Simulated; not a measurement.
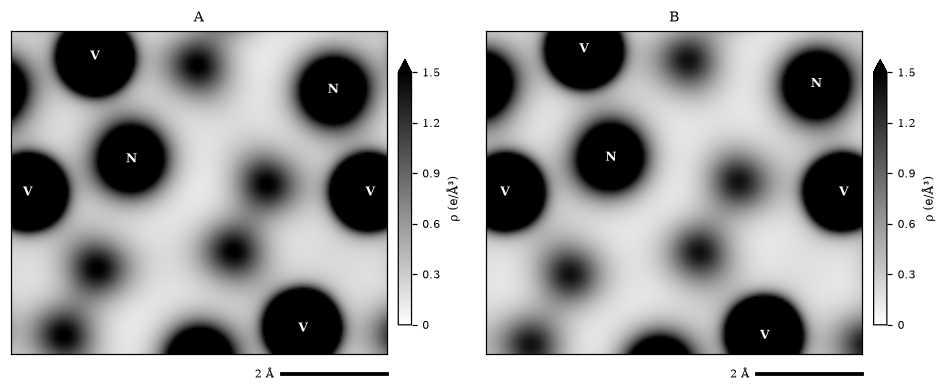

VN₂. The valence electron density of two cells that differ in size and shape, on the (111) plane of each (indices in the axes of the calculation cell), at one length scale and on one colour scale; one has 7.1 and the other 7.7 Å³ an atom.

Space group I4/mcm; computed without spin polarisation.

Method: DFT PBE, scalar-relativistic, plane waves, PAW.

Core electrons are frozen (PAW), and the valence fields are smoothed inside the atomic spheres.

The larger cell:

```
CELL_PARAMETERS angstrom
-2.20718 2.20718 2.36003
2.20718 -2.20718 2.36003
2.20718 2.20718 -2.36003
ATOMIC_POSITIONS crystal
V 0.25000 0.25000 0.00000
V 0.75000 0.75000 0.00000
N 0.11357 0.61357 0.72715
N 0.61357 0.88643 0.50000
N 0.88643 0.38643 0.27285
N 0.38643 0.11357 0.50000
```

The smaller cell: a = 3.854 Å, b = 3.854 Å, c = 3.854 Å, α = 115.88°, β = 115.88°, γ = 97.29°.

Which is the denser cell? Describe the effect of the change.

Panel A is the smaller cell, by 7 % in volume. From the larger cell to the smaller, the shortest V–N contact goes from 2.13 to 2.08 Å, and the density at its midpoint from 0.53 to 0.58 e/Å³; the pressure goes from −1.1 to 34 GPa.

Cost: of two timed runs behind this (PBE single point; inputs of 6 atoms), the shorter took 7 s of wall time and the longer 7.5 s, on 2 threads of Intel Xeon 6975P-C (Granite Rapids). Launch command: `dft run input.yaml --threads 2 --pin off --max-ram 5120MiB --backend cpu --events-out ev --progress --plain --runs-dir out`. The hosts were shared with other jobs. The program was a development build.
